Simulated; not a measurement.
# The self-interstitial O_i (8-fold void) in CaO (Fm-3m) at charge 0

Wanted: the geometry of O_i (8-fold void) at charge 0 in CaO (Fm-3m), and the states that it brings. We take a cell of 54 host atoms with 1 O put in.

Method: plane-wave PAW DFT, r2SCAN; relaxation and single points of a defect supercell.

### Step 1. Set-up

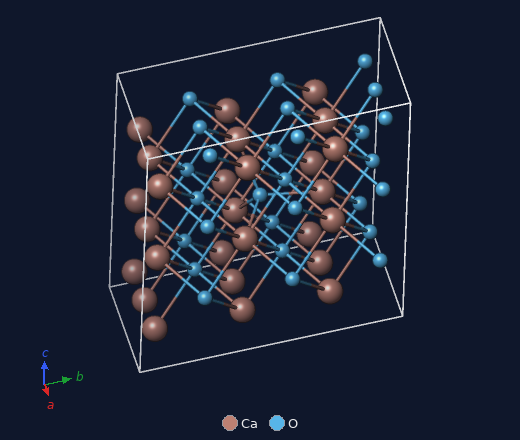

The cell as given, slightly off an axis (calcium pink, oxygen blue). Bonds to atoms that aren't drawn are left out.

The cell holds 55 atoms: 27 Ca and 28 O. Its edges and angles: a = 10.173 Å, b = 10.173 Å, c = 10.173 Å, α = 60.0°, β = 60.0°, γ = 60.0°. It derives from CaO (space group Fm-3m). Nearest the centre at fractional (0.083, 0.750, 0.750): O55 at 0.00 Å, O54 at 2.08 Å, Ca17 at 2.08 Å, Ca5 at 2.08 Å, O16 at 2.08 Å, O12 at 2.08 Å, Ca13 at 2.08 Å, Ca35 at 2.08 Å.

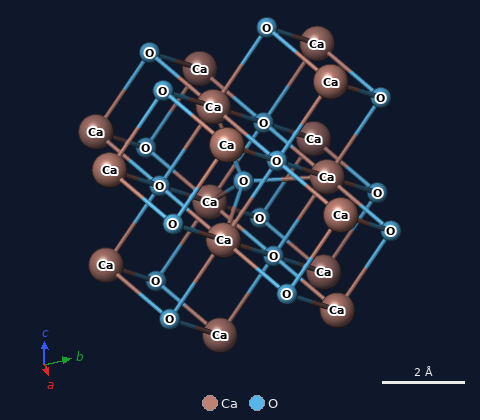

The atoms within 5 Å of the centre.

Known beforehand: the electronic dielectric constant, 3.85, and the static one, 16.67, computed on the host (DFPT, PBEsol, on the r2SCAN cell), and a cell off the functional's own equilibrium shifts the ionic part.

The cell's shortest repeat is 10.2 Å.

### Step 2. Relaxing the atoms, r2SCAN

Each atom starts 0.05 Å or so off its site in a random direction: a symmetric start keeps its symmetry, and would miss off-centre moves and Jahn–Teller distortions. Forces are taken at one point at (¼, ¼, ¼).

The input, q0.relax/input.yaml:

```yaml
crystal:
  lattice:
    - [0.0, 7.19307716, 7.19307716]
    - [7.19307716, 0.0, 7.19307716]
    - [7.19307716, 7.19307716, 0.0]
  atoms:
    - { symbol: Ca, position: [0.0, 0.0, 0.0] }
    - { symbol: O, position: [0.16666667, 0.16666667, 0.16666667] }
    - { symbol: Ca, position: [0.0, 0.0, 0.33333333] }
    - { symbol: O, position: [0.16666667, 0.16666667, 0.5] }
    - { symbol: Ca, position: [0.0, 0.0, 0.66666667] }
    - { symbol: O, position: [0.16666667, 0.16666667, 0.83333333] }
    - { symbol: Ca, position: [0.0, 0.33333333, 0.0] }
    - { symbol: O, position: [0.16666667, 0.5, 0.16666667] }
    - { symbol: Ca, position: [0.0, 0.33333333, 0.33333333] }
    - { symbol: O, position: [0.16666667, 0.5, 0.5] }
    - { symbol: Ca, position: [0.0, 0.33333333, 0.66666667] }
    - { symbol: O, position: [0.16666667, 0.5, 0.83333333] }
    - { symbol: Ca, position: [0.0, 0.66666667, 0.0] }
    - { symbol: O, position: [0.16666667, 0.83333333, 0.16666667] }
    - { symbol: Ca, position: [0.0, 0.66666667, 0.33333333] }
    - { symbol: O, position: [0.16666667, 0.83333333, 0.5] }
    - { symbol: Ca, position: [0.0, 0.66666667, 0.66666667] }
    - { symbol: O, position: [0.16666667, 0.83333333, 0.83333333] }
    - { symbol: Ca, position: [0.33333333, 0.0, 0.0] }
    - { symbol: O, position: [0.5, 0.16666667, 0.16666667] }
    - { symbol: Ca, position: [0.33333333, 0.0, 0.33333333] }
    - { symbol: O, position: [0.5, 0.16666667, 0.5] }
    - { symbol: Ca, position: [0.33333333, 0.0, 0.66666667] }
    - { symbol: O, position: [0.5, 0.16666667, 0.83333333] }
    - { symbol: Ca, position: [0.33333333, 0.33333333, 0.0] }
    - { symbol: O, position: [0.5, 0.5, 0.16666667] }
    - { symbol: Ca, position: [0.33333333, 0.33333333, 0.33333333] }
    - { symbol: O, position: [0.5, 0.5, 0.5] }
    - { symbol: Ca, position: [0.33333333, 0.33333333, 0.66666667] }
    - { symbol: O, position: [0.5, 0.5, 0.83333333] }
    - { symbol: Ca, position: [0.33333333, 0.66666667, 0.0] }
    - { symbol: O, position: [0.5, 0.83333333, 0.16666667] }
    - { symbol: Ca, position: [0.33333333, 0.66666667, 0.33333333] }
    - { symbol: O, position: [0.5, 0.83333333, 0.5] }
    - { symbol: Ca, position: [0.33333333, 0.66666667, 0.66666667] }
    - { symbol: O, position: [0.5, 0.83333333, 0.83333333] }
    - { symbol: Ca, position: [0.66666667, 0.0, 0.0] }
    - { symbol: O, position: [0.83333333, 0.16666667, 0.16666667] }
    - { symbol: Ca, position: [0.66666667, 0.0, 0.33333333] }
    - { symbol: O, position: [0.83333333, 0.16666667, 0.5] }
    - { symbol: Ca, position: [0.66666667, 0.0, 0.66666667] }
    - { symbol: O, position: [0.83333333, 0.16666667, 0.83333333] }
    - { symbol: Ca, position: [0.66666667, 0.33333333, 0.0] }
    - { symbol: O, position: [0.83333333, 0.5, 0.16666667] }
    - { symbol: Ca, position: [0.66666667, 0.33333333, 0.33333333] }
    - { symbol: O, position: [0.83333333, 0.5, 0.5] }
    - { symbol: Ca, position: [0.66666667, 0.33333333, 0.66666667] }
    - { symbol: O, position: [0.83333333, 0.5, 0.83333333] }
    - { symbol: Ca, position: [0.66666667, 0.66666667, 0.0] }
    - { symbol: O, position: [0.83333333, 0.83333333, 0.16666667] }
    - { symbol: Ca, position: [0.66666667, 0.66666667, 0.33333333] }
    - { symbol: O, position: [0.83333333, 0.83333333, 0.5] }
    - { symbol: Ca, position: [0.66666667, 0.66666667, 0.66666667] }
    - { symbol: O, position: [0.83333333, 0.83333333, 0.83333333] }
    - { symbol: O, position: [0.083333, 0.75, 0.75] }
  host:
    repeats: [3, 3, 3]
    atoms:
      - { symbol: Ca, position: [0.0, 0.0, 0.0] }
      - { symbol: O, position: [0.5, 0.5, 0.5] }
basis:
  ecutwfc: 500
  xc_grid: 2
hamiltonian:
  xc: r2scan
  pseudopotentials: { kind: paw, paw: { folder: soft_1 } }
kpoints:
  mp_grid: { grid: [1, 1, 1], shift: [0.25, 0.25, 0.25] }
scf:
  occupations: { method: fixed }
  max_iter: 60
output:
  forces: true
  charged_corrections:
    epsilon: 3.85
    static_epsilon: 16.67
    defect_position: [0.083333, 0.75, 0.75]
relax:
  f_tol: 0.02
  max_steps: 80
  random_displacement: { amplitude: 0.05, seed: 7812 }
checkpoint:
  write: "../q0.relax.run"
  compress: false
  write_wavefunctions: true
  write_every: 100000
```

Launch:

```bash
> dft run input.yaml --threads 4 --pin off --max-ram 15073MiB --backend cpu --events-out ev --progress --plain --runs-dir out
```

Numbers of over 12 decimals in the logs are rounded to 6 here.

What it wrote:

```text
[... repeated set-up lines and file paths are left out, and long positions are rounded to six places ...]
Engine: dft, aarch64-unknown-linux-gnu
Pseudopotentials: kind: paw
Pseudopotential: Ca, paw, valence charge 10, recommended cutoff 500 eV (meta_gga), soft_1/Ca.paw
Pseudopotential: O, paw, valence charge 6, recommended cutoff 500 eV (meta_gga), soft_1/O.paw
Functional definition: r2SCAN
  parameter k0 = 0.174
  parameter k1 = 0.065
  parameter a1 = 4.9479
  exchange = r2scan_x(k0 = k0, k1 = k1, a1 = a1)
  correlation = r2scan_c
Crystal: 55 atoms, lattice volume = 744.345 Å³
Basis set: ecut = 500 eV, 18883 PW (Γ), exchange–correlation on 150×150×150 points (8 copies of the dense FFT grid, shifted against one another)
Bands: 274, of which v1, the nominal top of the filled ones, is band 219 counted from 1 (218 counted from 0)
Symmetry: 1 space group operations
k-points: 1
Non-local potential: Ca, projectors of the file, l = 0: 3, l = 1: 2, l = 2: 2
Non-local potential: O, projectors of the file, l = 0: 2, l = 1: 2, l = 2: 1
PAW form: soft (Blöchl's): semilocal exchange-correlation on the pseudo side does not see the compensation charge
PAW frozen core: Ca, regenerated for the run's functional (the file was generated under x = pbe(κ = 0.804, μ = 0.219515), c = pbe(β = 0.066725))
PAW frozen core: O, regenerated for the run's functional (the file was generated under x = pbe(κ = 0.804, μ = 0.219515), c = pbe(β = 0.066725))
PAW one-centre angular grid: Ca, 302 points (default); XC on 160 Gauss nodes
PAW one-centre angular grid: O, 302 points (default); XC on 160 Gauss nodes
Initial density: superposition of atomic densities (chi_scale 0.1, normalization cell, long waves kept (reshape's long-wave potential 0.31 eV rms))
Initial wavefunctions: pseudopotential atomic-orbital guess
Functional: x = r2scan, c = r2scan; τ floored in thin density (d = 2e-4 eV/Å³)
SCF iter   1: F=—  HF=-65206.890836 eV  |F-HF|=—  |Δ(HF+E_count)|=         —  Δρ=9.51e-2  dr2=7.14e1  dr2_τ=1.58e0  ethr=3.10e-3  ⟨swp⟩=9.0  Hψ=1155  notcnv=0  defer=54
preconditioner: auto → Resta (q_TF=auto, 2.498 Å⁻¹)  ε∞=3.2  [insulator: Δε(μ)=0.152 eV  Ē_g=18.135 eV  n_scr=180 (ndim 8)  ℏωp=26.7 eV  f_vac=0.000  ε∞_Penn≈3.2]
SCF iter   2: F=—  HF=-65200.812983 eV  |F-HF|=—  |Δ(HF+E_count)|=    6.08e0  Δρ=5.49e-2  dr2=2.30e1  dr2_τ=2.92e0  ethr=3.10e-3  ⟨swp⟩=4.0  Hψ=610  notcnv=0  defer=51
SCF iter   3: F=—  HF=-65200.011491 eV  |F-HF|=—  |Δ(HF+E_count)|=   8.01e-1  Δρ=3.60e-2  dr2=9.63e0  dr2_τ=7.69e-1  ethr=3.10e-3  ⟨swp⟩=3.0  Hψ=492  notcnv=0  defer=50
SCF iter   4: F=—  HF=-65200.501009 eV  |F-HF|=—  |Δ(HF+E_count)|=   4.90e-1  Δρ=3.71e-2  dr2=1.02e1  dr2_τ=7.06e-1  ethr=2.20e-3  ⟨swp⟩=2.0  Hψ=385  notcnv=0  defer=49
SCF iter   5: F=—  HF=-65201.349331 eV  |F-HF|=—  |Δ(HF+E_count)|=   8.48e-1  Δρ=4.26e-2  dr2=1.45e1  dr2_τ=9.02e-1  ethr=2.20e-3  ⟨swp⟩=3.0  Hψ=344  notcnv=0  defer=51
SCF iter   6: F=—  HF=-65200.142925 eV  |F-HF|=—  |Δ(HF+E_count)|=    1.21e0  Δρ=2.25e-2  dr2=3.08e0  dr2_τ=1.56e-1  ethr=2.20e-3  ⟨swp⟩=2.0  Hψ=379  notcnv=0  defer=51
SCF iter   7: F=—  HF=-65200.593139 eV  |F-HF|=—  |Δ(HF+E_count)|=   4.50e-1  Δρ=3.25e-2  dr2=8.02e0  dr2_τ=4.01e-1  ethr=7.04e-4  ⟨swp⟩=3.0  Hψ=343  notcnv=0  defer=52  recentre
SCF iter   8: F=—  HF=-65200.420259 eV  |F-HF|=—  |Δ(HF+E_count)|=   1.73e-1  Δρ=3.05e-2  dr2=6.65e0  dr2_τ=2.76e-1  ethr=7.04e-4  ⟨swp⟩=2.0  Hψ=377  notcnv=0  defer=53
SCF iter   9: F=—  HF=-65200.200905 eV  |F-HF|=—  |Δ(HF+E_count)|=   2.19e-1  Δρ=2.45e-2  dr2=3.76e0  dr2_τ=1.12e-1  ethr=7.04e-4  ⟨swp⟩=2.0  Hψ=229  notcnv=0  defer=48
SCF iter  10: F=—  HF=-65200.062714 eV  |F-HF|=—  |Δ(HF+E_count)|=   1.38e-1  Δρ=2.28e-2  dr2=2.85e0  dr2_τ=1.17e-1  ethr=7.04e-4  ⟨swp⟩=2.0  Hψ=229  notcnv=0  defer=47
[...]
SCF iter  51: F=—  HF=-65199.976475 eV  |F-HF|=—  |Δ(HF+E_count)|=   3.42e-4  Δρ=2.13e-3  dr2=1.74e-2  dr2_τ=8.16e-4  ethr=1.08e-6  ⟨swp⟩=2.0  Hψ=229  notcnv=0  defer=48
SCF iter  52: F=—  HF=-65199.976448 eV  |F-HF|=—  |Δ(HF+E_count)|=   2.73e-5  Δρ=2.05e-3  dr2=1.70e-2  dr2_τ=5.02e-4  ethr=1.08e-6  ⟨swp⟩=1.0  Hψ=228  notcnv=0  defer=48
SCF iter  53: F=—  HF=-65199.976375 eV  |F-HF|=—  |Δ(HF+E_count)|=   7.32e-5  Δρ=1.96e-3  dr2=1.74e-2  dr2_τ=5.79e-4  ethr=1.08e-6  ⟨swp⟩=1.0  Hψ=228  notcnv=0  defer=48
SCF iter  54: F=—  HF=-65199.976212 eV  |F-HF|=—  |Δ(HF+E_count)|=   1.62e-4  Δρ=1.48e-3  dr2=1.17e-2  dr2_τ=4.16e-4  ethr=1.08e-6  ⟨swp⟩=1.0  Hψ=228  notcnv=0  defer=48
SCF iter  55: F=—  HF=-65199.976256 eV  |F-HF|=—  |Δ(HF+E_count)|=   4.35e-5  Δρ=1.55e-3  dr2=1.14e-2  dr2_τ=4.21e-4  ethr=1.08e-6  ⟨swp⟩=1.0  Hψ=228  notcnv=0  defer=48
SCF iter  56: F=—  HF=-65199.976193 eV  |F-HF|=—  |Δ(HF+E_count)|=   6.22e-5  Δρ=2.19e-3  dr2=2.66e-2  dr2_τ=1.08e-3  ethr=1.08e-6  ⟨swp⟩=1.0  Hψ=228  notcnv=0  defer=48  recentre
SCF iter  57: F=—  HF=-65199.976406 eV  |F-HF|=—  |Δ(HF+E_count)|=   2.12e-4  Δρ=4.08e-3  dr2=1.03e-1  dr2_τ=3.97e-3  ethr=1.08e-6  ⟨swp⟩=2.0  Hψ=311  notcnv=0  defer=48
SCF iter  58: F=—  HF=-65199.976110 eV  |F-HF|=—  |Δ(HF+E_count)|=   2.95e-4  Δρ=3.48e-3  dr2=7.41e-2  dr2_τ=1.48e-3  ethr=1.08e-6  ⟨swp⟩=1.0  Hψ=506  notcnv=0
SCF iter  59: F=—  HF=-65199.976157 eV  |F-HF|=—  |Δ(HF+E_count)|=   4.69e-5  Δρ=6.01e-3  dr2=1.73e-1  dr2_τ=5.99e-3  ethr=1.08e-6  ⟨swp⟩=1.0  Hψ=506  notcnv=0  recentre
SCF iter  60: F=—  HF=-65199.978178 eV  |F-HF|=—  |Δ(HF+E_count)|=   2.02e-3  Δρ=2.12e-2  dr2=2.32e0  dr2_τ=9.03e-2  ethr=1.08e-6  ⟨swp⟩=1.0  Hψ=506  notcnv=0
Error: did not converge after 60 iterations: dr2 = 2.32e0 (threshold 1.00e-5), under the density mixer `msr1`, which `scf.mixing.algorithm: auto` chose by the deck's other keys (type `scf.mixing.algorithm: msr1` to keep it); [...]
```

Run time: 69 s. Hardware: 4 threads of Arm Neoverse V1, shared host; peak memory 1.6 GiB.

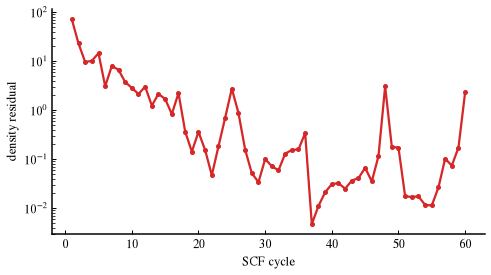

Residual by cycle in this run.

No converged result was reached; the numbers in the log don't describe the system.

After 60 cycles the residual stands at 2.3, against 0.072 at cycle 31 and a least value of 0.0047. The cap of 60 cycles in the input ended the loop.

The program's message: “Error: did not converge after 60 iterations: dr2 = 2.32e0 (threshold 1.00e-5), under the density mixer `msr1`, which `scf.mixing.algorithm: auto` chose by the deck's other keys (type `scf.mixing.algor …”

(Part 1 of 3 ends here.)

[Logs are printed without paths, hosts, clocks, repeated set-up lines and the standing remarks that a program may print on its own settings, such as how far it seeks lower states.]

[Hosts, paths, dates, database ids (printed as entryN), source tags and the programs' standing remarks are cut or masked in the printed files.]

[A defect's name tells the site on which it was built; relaxed atoms can leave that site.]

[For some hosts the program warned that the k-mesh of the response run may be too coarse for force constants and the static dielectric constant; such warnings are not shown here.]
